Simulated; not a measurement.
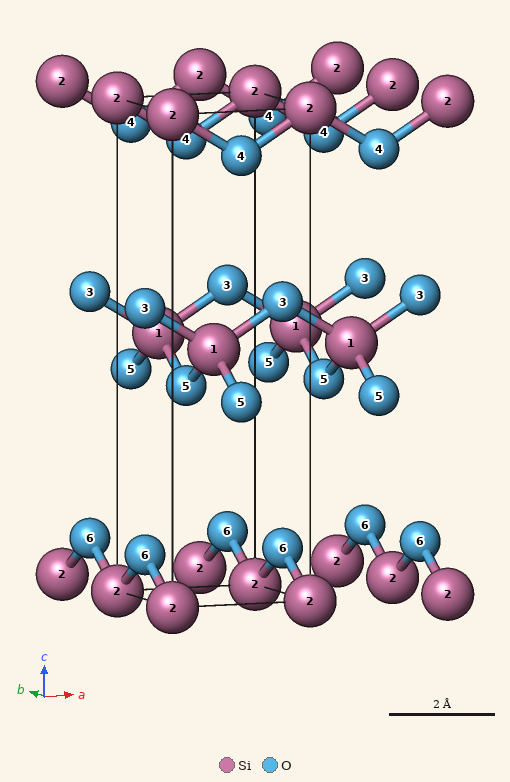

**Figure 1.** The input geometry (ball-and-stick view of the cell of the calculation, repeated 2 × 2 × 1, seen slightly off an axis; atoms are numbered from 1 in the order of the input).

# SiO₂: single-point calculation

- system: SiO₂ (P4₂/nmc, 6 atoms in the cell)
- method: DFT PBE, scalar-relativistic, plane waves, PAW, no spin polarisation

The structure was made by swapping elements on the sites of another compound; it need not be a known phase. It belongs to a series of runs on one base structure; here: band edges sought over the zone. Figures and captions count atoms from 1; the log counts them from 0 in places.

### Log
```
Engine: dft, x86_64-unknown-linux-gnu
Pseudopotentials: kind: paw
Pseudopotential: Si, paw, valence charge 4, recommended cutoff 420 eV (normal), Si.paw
Pseudopotential: O, paw, valence charge 6, recommended cutoff 420 eV (normal), O.paw
Functional definition: PBE
  parameter kappa = 0.804
  parameter beta = 0.06672455060314922
  exchange = pbe_x(kappa = kappa, mu = beta*pi^2/3)
  correlation = pbe_c(beta = beta)
Crystal: 6 atoms, lattice volume = 76.494 Å³
Basis set: ecut = 420 eV, 1515 PW (Γ), exchange–correlation on 40×40×128 points (8 copies of the dense FFT grid, shifted against one another)
Bands: 22, of which v1, the nominal top of the filled ones, is band 16 counted from 1 (15 counted from 0)
Symmetry: 16 space group operations
Space group: P42/nmc (ITA 137), of the structure as read, at distance tolerance 4.2e-5 Å
k-points: 45 of 256
Non-local potential: Si, projectors of the file, l = 0: 2, l = 1: 2, l = 2: 2
Non-local potential: O, projectors of the file, l = 0: 2, l = 1: 2, l = 2: 1
PAW form: soft (Blöchl's): semilocal exchange-correlation on the pseudo side does not see the compensation charge
PAW one-centre angular grid: Si, 110 points (default); XC on 64 Gauss nodes
PAW one-centre angular grid: O, 110 points (default); XC on 64 Gauss nodes
Initial density: read from a saved state, or passed on in memory by an earlier SCF of this step, an earlier step, the calling program or the single point that the run made first
Initial wavefunctions: pseudopotential atomic-orbital guess
Functional: x = pbe(κ = 0.804, μ = 0.2195149727645171), c = pbe(β = 0.06672455060314922)
iter 1 solved again at ethr=3.70e-7 eV; its pass at ethr=3.10e-3 eV (dr2=1.18e-4 eV) is discarded
SCF iter   1: F=—  HF=-3546.701228 eV  |F-HF|=—  |Δ(HF+E_count)|=         —  Δρ=1.78e-6  dr2=1.53e-9  ethr=3.70e-7  ⟨swp⟩=3.0  Hψ=8547  notcnv=0
eigensolver tolerance schedule: the retry pair's looser diagonalisation over-reported the residual by 77394.20 of it (diagonalisation noise at an unbounded share of the residual, at the tolerance the schedule requests for it); recorded, not acted on — ethr = c·dr2/N_el stays at c = 1.0e-1
preconditioner: auto → Resta (q_TF=auto, 2.359 Å⁻¹)  ε∞=3.2  [insulator: Δε(μ)=5.032 eV  Ē_g=16.141 eV  σ=0.020 eV  W_gap=1.00  n_scr=18 (ndim 8)  ℏωp=24.0 eV  f_vac=0.174  D(μ)=0.00/eV (n_scr^D=0)  ε∞_Penn≈3.2]
SCF iter   2: F=—  HF=-3546.701230 eV  |F-HF|=—  |Δ(HF+E_count)|=   2.15e-6  Δρ=1.64e-6  dr2=1.46e-9  ethr=4.78e-12  ⟨swp⟩=7.3  Hψ=4664  notcnv=0
SCF iter   3: F=-3546.701230 eV  HF=-3546.701230 eV  |F-HF|=2.62e-10  |Δ(HF+E_count)|=  3.33e-10  Δρ=8.15e-7  dr2=3.65e-10  ethr=4.55e-12  ⟨swp⟩=1.0  Hψ=2674  notcnv=0
SCF 1 converged in 3 iterations: F = -3546.701230 eV  dr2 = 3.65e-10
  greatest PAW one-centre occupation: 0.864 electrons in one spin orbital (limit 2), on the O atom at site 3 (counted from 0), in its partial waves of l = 0
NSCF: frozen V_eff on 40 k-points
NSCF: frozen V_eff on 40 k-points
NSCF: frozen V_eff on 40 k-points
NSCF: frozen V_eff on 40 k-points
NSCF: frozen V_eff on 10 k-points
NSCF: frozen V_eff on 5 k-points
NSCF: frozen V_eff on 16 k-points
NSCF: frozen V_eff on 16 k-points
NSCF: frozen V_eff on 10 k-points
NSCF: frozen V_eff on 22 k-points
NSCF: frozen V_eff on 2 k-points
NSCF: frozen V_eff on 11 k-points
NSCF: frozen V_eff on 3 k-points
SCF converged after 3 iterations
Free energy (F): -3546.701230 eV
Harris-Foulkes:  -3546.701230 eV  (|F-HF|=2.62e-10)
Internal energy: -3546.701230 eV  (E = F + TS)
E sigma→0 (E₀):  -3546.701230 eV
Fermi energy:    4.948646 eV
--- Per-component energies (eV) ---
  E_band       = -136.684013
  E_kinetic    = 801.030787
  E_local      = -2066.275027  (includes V_loc(G=0)·N_el)
  E_nonlocal   = 239.160381
  E_hartree    = 757.376863
  E_xc         = -408.462761
  E_vxc        = -474.180087  (∫ρ·V_xc dr)
  E_paw        = -1660.675458  (= ΣΔE_a)
  E_vpaw       = -151.183084  (= ΣTr[D̂ρ^β])
  E_aug_tail   = 0.010103  (compensation charges beyond the density's cutoff)
  E_ewald      = -1208.866118
  E_smearing   = -0.000000  (= −TS)
  E_closure    = 0.000000  (closes the sum)
  Σ components = -3546.701230   (vs F -3546.701230, Δ=0.00e0)
--- Forces (eV/Å), atoms counted from 1 ---
  atom   1  Si     0.00000000     0.00000000     0.00000000
  atom   2  Si     0.00000000     0.00000000    -0.00000000
  atom   3  O      0.00000000     0.00000000    -0.00109045
  atom   4  O      0.00000000     0.00000000     0.00109045
  atom   5  O      0.00000000     0.00000000     0.00109045
  atom   6  O      0.00000000     0.00000000    -0.00109045
  max |Σ_I F_I| component: 1.69e-21 eV/Å
--- Stress (GPa, compression-positive) ---
        0.002642       0.000000       0.000000
        0.000000       0.002642       0.000000
        0.000000       0.000000       0.083563
  P = ⅓ Tr σ = 0.0296 GPa (0.296 kbar)
--- Band table (eV; the first three rows and the last of 45) ---
  k-point 0: bands = ["-17.1395", "-17.1032", "-14.6361", "-14.5747", "-1.6610", "-1.6610", "-1.6375", "-1.6375", "-1.2393", "-0.7547", "-0.0330", "0.6552", "2.0913", "2.0913", "2.1371", "2.1371", "7.4648", "8.5389", "9.2911", "9.4824", "13.3091", "14.2365"]
  k-point 1: bands = ["-17.1343", "-17.1086", "-14.6271", "-14.5836", "-1.6602", "-1.6602", "-1.6384", "-1.6384", "-1.1904", "-0.8660", "0.1065", "0.5739", "2.0933", "2.0933", "2.1347", "2.1347", "7.6004", "8.3512", "9.3206", "9.4577", "13.4948", "14.1402"]
  k-point 2: bands = ["-17.1215", "-17.1215", "-14.6052", "-14.6052", "-1.6592", "-1.6592", "-1.6393", "-1.6393", "-1.0527", "-1.0527", "0.3628", "0.3628", "2.0957", "2.0957", "2.1327", "2.1327", "7.9514", "7.9514", "9.3907", "9.3907", "13.8618", "13.8618"]
  k-point 44: bands = ["-14.7924", "-14.7924", "-14.7924", "-14.7924", "-5.6964", "-5.6964", "-2.4412", "-2.4412", "-1.1748", "-1.1748", "0.2922", "0.2922", "0.2922", "0.2922", "1.8524", "1.8524", "10.3093", "10.3093", "10.3093", "10.3093", "15.2153", "15.2153"]
```

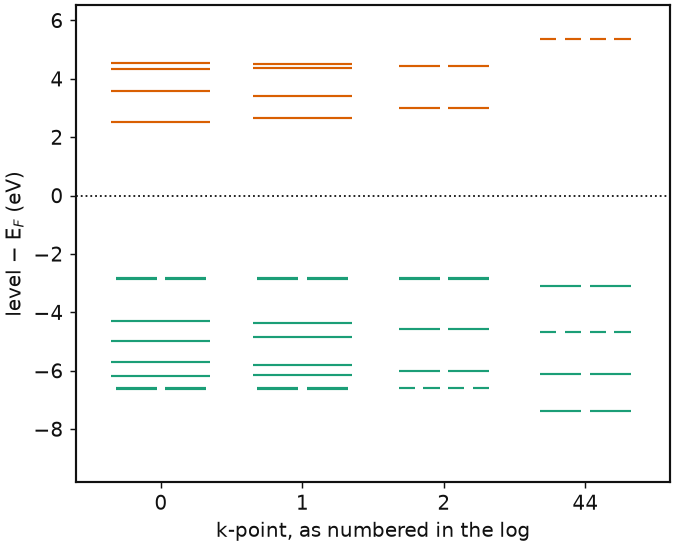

**Figure 2.** Kohn–Sham levels near the Fermi level (dotted) at the few k-points that the log prints; levels within 0.02 eV of each other stand side by side. Among these points the highest filled and lowest empty levels are 5.33 eV apart; the gap on the full mesh, 5.03 eV, has an edge at a point that isn't printed.

This output came from the following input.

### Input file
```yaml
crystal:
  lattice:
    - [2.8368920431, 0.0, 0.0]
    - [0.0, 2.8368920431, 0.0]
    - [0.0, 0.0, 9.5047176641]
  atoms:
    - { symbol: Si, position: [0.5, 0.5, 0.5] }
    - { symbol: Si, position: [0.0, 0.0, 0.0] }
    - { symbol: O, position: [0.0, 0.5, 0.590141426] }
    - { symbol: O, position: [0.5, 0.0, 0.909858574] }
    - { symbol: O, position: [0.5, 0.0, 0.409858574] }
    - { symbol: O, position: [0.0, 0.5, 0.090141426] }
basis:
  ecutwfc: 420
kpoints:
  mp_grid: { grid: [8, 8, 4] }
  band_path: { path: [VBM, CBM], npoints: 2 }
hamiltonian:
  xc: pbe
scf:
  occupations: { method: gaussian, width: 0.02 }
output:
  forces: true
  stress: true
  eigenvalues: true
checkpoint:
  read: start.run
  write: ck
  compress: false
  write_wavefunctions: false
  write_every: 100000
```

Run as:
```bash
dft run input.yaml --threads 1 --pin off --max-ram 2560MiB --backend cpu --events-out ev --progress --plain --runs-dir out
```

### Summary

| quantity | value |
| --- | --- |
| outcome | converged |
| space group (tolerance 0.01 Å) | P4₂/nmc (137) |
| electrons treated | 32 |
| free energy | −3546.7012 eV |
| Fermi energy | 4.949 eV |
| gap on the k-point mesh | 5.03 eV |
| gap on the band path | 5.03 eV |
| pressure | 0.03 GPa |
| largest force (length of the vector) | 0.001 eV/Å |
| hardware | 1 thread of Intel Xeon @ 2.50GHz (Skylake/Cascade Lake), 32 GiB of memory available, shared host |
| wall time | 13 s |
| peak memory | 0.41 GiB |
